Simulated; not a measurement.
Run report: BeH$_{2}$, geometry relaxation

- system: BeH$_{2}$ (R32, 9 atoms in the cell)
- method: DFT PBE, scalar-relativistic, plane waves, PAW, no spin polarisation

The structure was made by a generator, so it may or may not be a known phase.

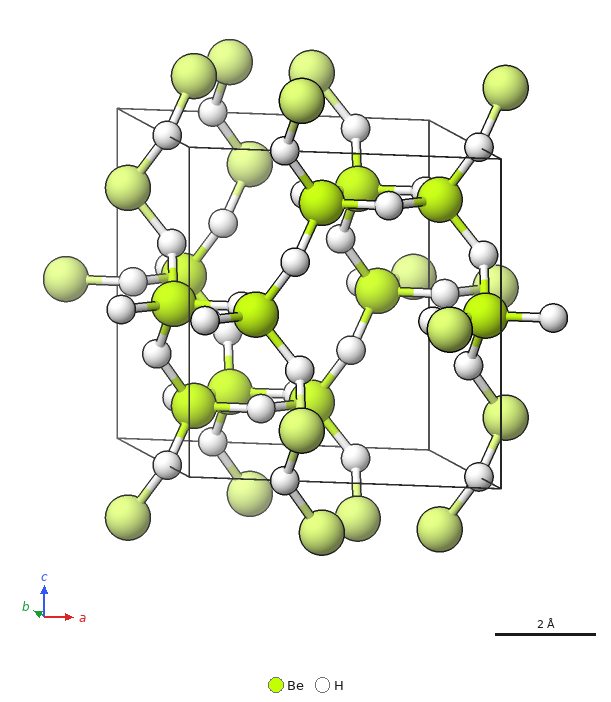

**Figure 1.** The starting structure (ball-and-stick view of the cell 3 times as large as that of the calculation, set on its symmetry axes, seen slightly off an axis; neighbours outside the cell are drawn fainter).

### The input
```yaml
crystal:
  lattice:
    - [3.2968631656, 1.9034448361, 2.2370978141]
    - [-3.2968631656, 1.9034448361, 2.2370978141]
    - [0.0, -3.8068896722, 2.2370978141]
  atoms:
    - { symbol: Be, position: [0.7136594469, 0.2863405531, 0.5] }
    - { symbol: Be, position: [0.5, 0.7136594469, 0.2863405531] }
    - { symbol: Be, position: [0.2863405531, 0.5, 0.7136594469] }
    - { symbol: H, position: [0.6937959376, 0.0, 0.3062040624] }
    - { symbol: H, position: [0.7182748916, 0.5, 0.2817251084] }
    - { symbol: H, position: [0.5, 0.2817251084, 0.7182748916] }
    - { symbol: H, position: [0.0, 0.3062040624, 0.6937959376] }
    - { symbol: H, position: [0.3062040624, 0.6937959376, 0.0] }
    - { symbol: H, position: [0.2817251084, 0.7182748916, 0.5] }
basis:
  ecutwfc: 420
kpoints:
  mp_grid: { grid: [6, 6, 6] }
hamiltonian:
  xc: pbe
scf:
  occupations: { method: fixed }
output:
  forces: true
  stress: true
  eigenvalues: true
relax:
  adjacent_minimum: "off"
  f_tol: 0.001
  max_steps: 60
  cell: { stress_tol: 0.01 }
```

Run on 1 thread of Arm Neoverse V2, 24 GiB of memory available, shared host.

Launch command:
```bash
dft run input.yaml --threads 1 --pin off --max-ram 2560MiB --backend cpu --events-out ev --progress --plain --runs-dir out
```

### Output
```
Engine: dft, aarch64-unknown-linux-gnu
Pseudopotentials: kind: paw
Pseudopotential: Be, paw, valence charge 2, recommended cutoff 420 eV (normal), Be.paw
Pseudopotential: H, paw, valence charge 1, recommended cutoff 420 eV (normal), H.paw
Functional definition: PBE
  parameter kappa = 0.804
  parameter beta = 0.06672455060314922
  exchange = pbe_x(kappa = kappa, mu = beta*pi^2/3)
  correlation = pbe_c(beta = beta)
Crystal: 9 atoms, lattice volume = 84.232 Å³
Basis set: ecut = 420 eV, 1645 PW (Γ), exchange–correlation on 60×60×60 points (8 copies of the dense FFT grid, shifted against one another)
Bands: 15, of which v1, the nominal top of the filled ones, is band 6 counted from 1 (5 counted from 0)
Symmetry: 6 space group operations
Space group: R32 (ITA 155), of the structure as read, at distance tolerance 4.4e-5 Å
k-points: 32 of 216 (time reversal used)
Non-local potential: Be, projectors of the file, l = 0: 2, l = 1: 2, l = 2: 1
Non-local potential: H, projectors of the file, l = 0: 2, l = 1: 1
PAW form: soft (Blöchl's): semilocal exchange-correlation on the pseudo side does not see the compensation charge
PAW one-centre angular grid: Be, 110 points (default); XC on 64 Gauss nodes
PAW one-centre angular grid: H, 110 points (default); XC on 64 Gauss nodes
Initial density: superposition of atomic densities (neutral atoms: chi_scale 0, normalization atom), corrected by the library's trained network
Initial wavefunctions: pseudopotential atomic-orbital guess
Functional: x = pbe(κ = 0.804, μ = 0.2195149727645171), c = pbe(β = 0.06672455060314922)
SCF iter   1: F=—  HF=-373.966604 eV  |F-HF|=—  |Δ(HF+E_count)|=         —  Δρ=3.21e-3  dr2=1.61e-2  ethr=1.77e-3  ⟨swp⟩=5.1  Hψ=2537  notcnv=0  defer=220
preconditioner: auto → none  [insulator: Δε(μ)=4.901 eV  Ē_g=11.553 eV  n_scr=12 (ndim 8)  ℏωp=14.0 eV  f_vac=0.077  ε∞_Penn≈2.5]
SCF iter   2: F=—  HF=-373.961659 eV  |F-HF|=—  |Δ(HF+E_count)|=   4.95e-3  Δρ=1.52e-3  dr2=2.12e-3  ethr=1.34e-4  ⟨swp⟩=2.7  Hψ=883  notcnv=0  defer=224
SCF iter   3: F=—  HF=-373.962280 eV  |F-HF|=—  |Δ(HF+E_count)|=   6.22e-4  Δρ=3.57e-4  dr2=8.28e-5  ethr=1.77e-5  ⟨swp⟩=3.0  Hψ=641  notcnv=0  defer=224
SCF iter   4: F=—  HF=-373.962327 eV  |F-HF|=—  |Δ(HF+E_count)|=   4.63e-5  Δρ=4.06e-5  dr2=9.22e-7  ethr=6.90e-7  ⟨swp⟩=2.0  Hψ=636  notcnv=0  defer=207
iter 5 did not close the SCF: its close was put off for the readings that it lacked (scf_convergence_deferred on its scf_iter line)
SCF iter   5: F=-373.962328 eV  HF=-373.962328 eV  |F-HF|=1.32e-8  |Δ(HF+E_count)|=   1.67e-6  Δρ=3.91e-6  dr2=7.36e-9  ethr=7.69e-9  ⟨swp⟩=2.1  Hψ=563  notcnv=0  defer=217
SCF iter   6: F=-373.962328 eV  HF=-373.962328 eV  |F-HF|=5.78e-10  |Δ(HF+E_count)|=   1.53e-8  Δρ=6.05e-7  dr2=2.15e-10  ethr=6.13e-11  ⟨swp⟩=6.7  Hψ=3006  notcnv=0
SCF 1 converged in 6 iterations: F = -373.962328 eV  dr2 = 2.15e-10
  greatest PAW one-centre occupation: 0.376 electrons in one spin orbital (limit 2), on the H atom at site 7 (counted from 0), in its partial waves of l = 0
relax step   1: F+E_penalty+E_count = -373.96232838 eV  Δ(F+E_penalty+E_count) = +0.000e0 eV  max|allowed force component| = 1.588e-3 eV/Å  Δτ_max = 0.0000 Å  P = +0.005 GPa  Ω = 84.232 Å³  (6 SCF iters, dr2 threshold 1.00e-7 eV, accepted)
Crystal: 9 atoms, lattice volume = 84.252 Å³
Initial density: handed on by an earlier stage of this run
Initial wavefunctions: those handed on with the density
iter 1 solved again at ethr=1.06e-8 eV; its pass at ethr=3.10e-3 eV (dr2=1.27e-6 eV) is discarded
SCF iter   1: F=—  HF=-373.962367 eV  |F-HF|=—  |Δ(HF+E_count)|=         —  Δρ=4.58e-5  dr2=1.28e-6  ethr=1.06e-8  ⟨swp⟩=1.5  Hψ=2291  notcnv=0  defer=1
preconditioner: auto → none  [insulator: Δε(μ)=4.989 eV  Ē_g=11.574 eV  n_scr=12 (ndim 8)  ℏωp=14.0 eV  f_vac=0.046  ε∞_Penn≈2.5]
SCF iter   2: F=—  HF=-373.962310 eV  |F-HF|=—  |Δ(HF+E_count)|=   5.67e-5  Δρ=1.77e-5  dr2=1.46e-7  ethr=1.06e-8  ⟨swp⟩=2.0  Hψ=577  notcnv=0  defer=1
SCF iter   3: F=—  HF=-373.962310 eV  |F-HF|=—  |Δ(HF+E_count)|=   2.84e-8  Δρ=4.27e-6  dr2=7.21e-9  ethr=1.21e-9  ⟨swp⟩=1.1  Hψ=402  notcnv=0  defer=1
SCF iter   4: F=-373.962310 eV  HF=-373.962310 eV  |F-HF|=3.67e-11  |Δ(HF+E_count)|=   4.11e-9  Δρ=3.63e-7  dr2=6.39e-11  ethr=1.31e-12  ⟨swp⟩=5.0  Hψ=2656  notcnv=0
SCF 2 converged in 4 iterations: F = -373.962310 eV  dr2 = 6.39e-11
relax step   2: F+E_penalty+E_count = -373.96231046 eV  Δ(F+E_penalty+E_count) = +1.792e-5 eV  max|allowed force component| = 4.114e-4 eV/Å  Δτ_max = 0.0003 Å  P = +0.003 GPa  Ω = 84.252 Å³  energy of the carried Pulay correction = -1.944e-5 eV  (4 SCF iters, dr2 threshold 1.58e-10 eV, accepted)
Initial wavefunctions: pseudopotential atomic-orbital guess (no wavefunctions were taken with the density)
iter 1 solved again at ethr=7.53e-8 eV; its pass at ethr=3.10e-3 eV (dr2=9.04e-6 eV) is discarded
SCF iter   1: F=—  HF=-373.962394 eV  |F-HF|=—  |Δ(HF+E_count)|=         —  Δρ=2.10e-6  dr2=1.45e-9  ethr=7.53e-8  ⟨swp⟩=3.0  Hψ=3619  notcnv=0  defer=223
eigensolver tolerance schedule: the retry pair's looser diagonalisation over-reported the residual by 6241.25 of it (diagonalisation noise at 0.18 of the residual, at the tolerance the schedule requests for it); recorded, not acted on — ethr = c·dr2/N_el stays at c = 1.0e-1
preconditioner: auto → none  [insulator: Δε(μ)=4.989 eV  Ē_g=11.576 eV  n_scr=12 (ndim 8)  ℏωp=14.0 eV  f_vac=0.046  ε∞_Penn≈2.5]
SCF iter   2: F=—  HF=-373.962337 eV  |F-HF|=—  |Δ(HF+E_count)|=   5.65e-5  Δρ=1.12e-6  dr2=5.65e-10  ethr=1.21e-11  ⟨swp⟩=3.0  Hψ=768  notcnv=0  defer=215
SCF iter   3: F=—  HF=-373.962337 eV  |F-HF|=—  |Δ(HF+E_count)|=  2.73e-10  Δρ=7.62e-7  dr2=1.89e-10  ethr=4.71e-12  ⟨swp⟩=1.0  Hψ=385  notcnv=0  defer=215
SCF iter   4: F=-373.962337 eV  HF=-373.962337 eV  |F-HF|=1.09e-11  |Δ(HF+E_count)|=  4.33e-10  Δρ=9.68e-8  dr2=1.23e-12  ethr=1.00e-12  ⟨swp⟩=9.2  Hψ=3518  notcnv=0
SCF 3 converged in 4 iterations: F = -373.962337 eV  dr2 = 1.23e-12
relax step   3: F+E_penalty+E_count = -373.96233734 eV  Δ(F+E_penalty+E_count) = -2.688e-5 eV  max|allowed force component| = 4.116e-4 eV/Å  Δτ_max = 0.0000 Å  P = +0.003 GPa  Ω = 84.252 Å³  stress off target by 5.01e-3 GPa  SCF on the basis re-selected at this cell (its energy is not comparable with the rows above)  (4 SCF iters)
```

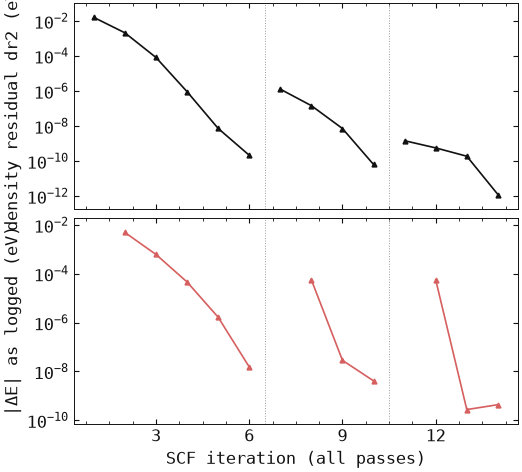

**Figure 2.** Convergence of the self-consistent field: density residual dr2 and size of the energy change against the SCF iteration. The dotted lines part the SCF passes of the relaxation: geometry steps, rejected trials and re-solves on a re-selected basis. The passes take 6, 4 and 4 iterations.

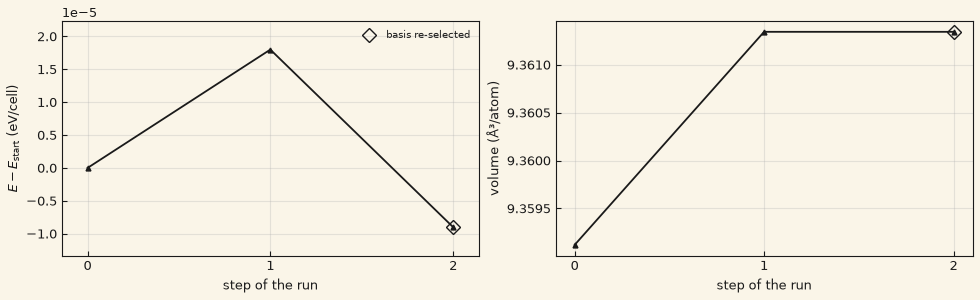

**Figure 3.** Progress of the relaxation, step by step (the first geometry is step 0 here and step 1 in the log). The atoms keep their places (all moves are under 0.005 Å). The cell stays as it was. The space group stays R32 (No. 155). The energy rises by next to nothing (0.0 meV per cell of the calculation) in 1 geometry step. The largest force component goes from 0.0016 to 0.00041 eV/Å. The pressure goes from 0.00 to 0.00 GPa. A last SCF at the same geometry on a re-selected plane-wave basis shifts the energy by next to nothing (0.0 meV per cell of the calculation). (Atoms are counted from 1 in the order of the input.)

```
basis re-selected at this cell: Δ(F+E_penalty+E_count) = -2.688e-5 eV, ΔP = +0.000 GPa vs the last step (what re-selecting the basis moved, of the pressure what is left beyond the Pulay correction that the steps carried, after the strain that the cell walked since its last selection, with what the two solves' SCF thresholds leave and, on support functions, any second-order correction that the steps lacked; it is no measure of the basis error at this ecutwfc). This SCF's stress stands 5.01e-3 GPa from its target on what of the cell is left free (relax.cell.stress_tol is 1.00e-2 GPa) and its largest allowed force component is 4.12e-4 eV/Å (relax.f_tol is 1.00e-3 eV/Å): within both
SCF converged after 4 iterations
Free energy (F): -373.962337 eV
Harris-Foulkes:  -373.962337 eV  (|F-HF|=1.09e-11)
Internal energy: -373.962337 eV  (E = F + TS)
E sigma→0 (E₀):  -373.962337 eV
Fermi energy:    -2.618915 eV
--- Per-component energies (eV) ---
  E_band       = -56.495097
  E_kinetic    = 143.102231
  E_local      = -186.473811  (includes V_loc(G=0)·N_el)
  E_nonlocal   = 23.578532
  E_hartree    = 50.886002
  E_xc         = -111.857136
  E_vxc        = -129.921574  (∫ρ·V_xc dr)
  E_paw        = -182.129785  (= ΣΔE_a)
  E_vpaw       = -8.544466  (= ΣTr[D̂ρ^β])
  E_aug_tail   = -0.008010  (compensation charges beyond the density's cutoff)
  E_ewald      = -111.060360
  E_smearing   = -0.000000  (= −TS)
  E_closure    = -0.000000  (closes the sum)
  Σ components = -373.962337   (vs F -373.962337, Δ=0.00e0)
--- Forces (eV/Å), atoms counted from 1 ---
  atom   1  Be    -0.00041157     0.00000000    -0.00000000
  atom   2  Be     0.00020578    -0.00035643    -0.00000000
  atom   3  Be     0.00020578     0.00035643     0.00000000
  atom   4  H      0.00006865     0.00011891     0.00000000
  atom   5  H     -0.00016627    -0.00028800     0.00000000
  atom   6  H     -0.00016627     0.00028800     0.00000000
  atom   7  H      0.00006865    -0.00011891     0.00000000
  atom   8  H     -0.00013730    -0.00000000     0.00000000
  atom   9  H      0.00033255    -0.00000000     0.00000000
  max |Σ_I F_I| component: 2.46e-16 eV/Å
--- Stress (GPa, compression-positive) ---
        0.001805      -0.000000       0.000000
       -0.000000       0.001805      -0.000000
        0.000000      -0.000000       0.005009
  P = ⅓ Tr σ = 0.0029 GPa (0.029 kbar)
--- Band table (eV; the first three rows and the last of 32) ---
  k-point 0: bands = ["-8.5611", "-4.4267", "-4.4267", "-3.5498", "-3.1689", "-3.1689", "3.0195", "5.7100", "5.9038", "5.9038", "6.7928", "6.7928", "8.3226", "8.3226", "8.3547"]
  k-point 1: bands = ["-8.4189", "-5.0422", "-4.2491", "-3.5396", "-3.1873", "-2.9619", "3.2315", "5.3631", "5.5823", "6.1785", "6.5267", "6.7880", "7.8579", "8.6563", "8.8449"]
  k-point 2: bands = ["-8.0299", "-5.9456", "-4.1197", "-3.5237", "-3.0714", "-2.8742", "3.4247", "4.7922", "5.6720", "5.7349", "6.5751", "6.7440", "8.2194", "8.8192", "9.2509"]
  k-point 31: bands = ["-5.8597", "-5.8000", "-5.8000", "-4.1775", "-4.1775", "-3.6126", "2.3699", "2.6923", "8.1740", "8.1740", "9.2020", "9.7294", "9.7294", "10.1109", "10.7554"]
--- Relaxed structure (2 steps of the walk, 2 accepted, 1 SCFs on fresh bases) ---
  F+E_penalty+E_count = -373.96233734 eV   max|allowed force component| = 4.116e-4 eV/Å   (the final SCF, on the basis selected at the relaxed cell)
  cell:  # Å, volume = 84.2521 Å³
    - [3.297335999925516, 1.9037178271656408, 2.2369877385589723]
    - [-3.297335999925516, 1.9037178271656408, 2.2369877385589723]
    - [-9.618697001554251e-34, -3.8074356543312815, 2.2369877385589723]
  atoms:
    - { symbol: Be, position: [0.7136357407831737, 0.2863642592168263, 0.5] }
    - { symbol: Be, position: [0.5000000000000001, 0.7136357407831738, 0.28636425921682646] }
    - { symbol: Be, position: [0.28636425921682634, 0.5, 0.7136357407831737] }
    - { symbol: H, position: [0.6937697574304298, 0.0, 0.3062302425695701] }
    - { symbol: H, position: [0.7182233318153903, 0.5000000000000001, 0.28177666818460984] }
    - { symbol: H, position: [0.5, 0.28177666818460967, 0.7182233318153903] }
    - { symbol: H, position: [5.551115123125783e-17, 0.3062302425695702, 0.6937697574304298] }
    - { symbol: H, position: [0.3062302425695701, 0.6937697574304298, 5.551115123125783e-17] }
    - { symbol: H, position: [0.28177666818460967, 0.7182233318153903, 0.5] }
```

### Trajectory as extended XYZ (Å, eV, eV/Å), 3 frames, from step=1 to step=3
```
9
Lattice="3.2969 1.9034 2.2371 -3.2969 1.9034 2.2371 0.0000 -3.8069 2.2371" Properties=species:S:1:pos:R:3:forces:R:3 step=1 energy=-373.96233 pressure_GPa=0.00
Be    1.4088    0.0000    3.3556   -0.0016   0.0000   0.0000
Be   -0.7044    1.2201    3.3556    0.0008  -0.0014   0.0000
Be   -0.7044   -1.2201    3.3556    0.0008   0.0014   0.0000
H     2.2873    0.1549    2.2371    0.0003   0.0005   0.0000
H     0.7196    1.2464    3.3556   -0.0006  -0.0011   0.0000
H     0.7196   -1.2464    3.3556   -0.0006   0.0011   0.0000
H    -1.0095   -2.0584    2.2371    0.0003  -0.0005   0.0000
H    -1.2778    1.9034    2.2371   -0.0006   0.0000   0.0000
H    -1.4392    0.0000    3.3556    0.0013   0.0000   0.0000
9
Lattice="3.2973 1.9037 2.2370 -3.2973 1.9037 2.2370 0.0000 -3.8074 2.2370" Properties=species:S:1:pos:R:3:forces:R:3 step=2 energy=-373.96231 pressure_GPa=0.00
Be    1.4089    0.0000    3.3555   -0.0004   0.0000   0.0000
Be   -0.7044    1.2201    3.3555    0.0002  -0.0004   0.0000
Be   -0.7044   -1.2201    3.3555    0.0002   0.0004   0.0000
H     2.2876    0.1548    2.2370    0.0001   0.0001   0.0000
H     0.7196    1.2463    3.3555   -0.0002  -0.0003   0.0000
H     0.7196   -1.2463    3.3555   -0.0002   0.0003   0.0000
H    -1.0097   -2.0585    2.2370    0.0001  -0.0001   0.0000
H    -1.2778    1.9037    2.2370   -0.0001   0.0000   0.0000
H    -1.4391    0.0000    3.3555    0.0003   0.0000   0.0000
9
Lattice="3.2973 1.9037 2.2370 -3.2973 1.9037 2.2370 0.0000 -3.8074 2.2370" Properties=species:S:1:pos:R:3:forces:R:3 step=3 energy=-373.96234 pressure_GPa=0.00
Be    1.4089    0.0000    3.3555   -0.0004   0.0000   0.0000
Be   -0.7044    1.2201    3.3555    0.0002  -0.0004   0.0000
Be   -0.7044   -1.2201    3.3555    0.0002   0.0004   0.0000
H     2.2876    0.1548    2.2370    0.0001   0.0001   0.0000
H     0.7196    1.2463    3.3555   -0.0002  -0.0003   0.0000
H     0.7196   -1.2463    3.3555   -0.0002   0.0003   0.0000
H    -1.0097   -2.0585    2.2370    0.0001  -0.0001   0.0000
H    -1.2778    1.9037    2.2370   -0.0001   0.0000   0.0000
H    -1.4391    0.0000    3.3555    0.0003   0.0000   0.0000
```

### Summary

- outcome: converged
- space group (tolerance 0.01 Å): R32 (155)
- electrons treated: 12
- free energy: −373.9623 eV
- Fermi energy: −2.619 eV
- gap on the k-point mesh: 4.99 eV
- pressure: 0.00 GPa
- final volume: 84.25 Å³
- largest force (length of the vector) at the end: under 0.001 eV/Å
- final cell: a = 4.416 Å, b = 4.416 Å, c = 4.416 Å, α = 96.61°, β = 96.61°, γ = 96.61°
- wall time: 10 s
- peak memory: 0.34 GiB
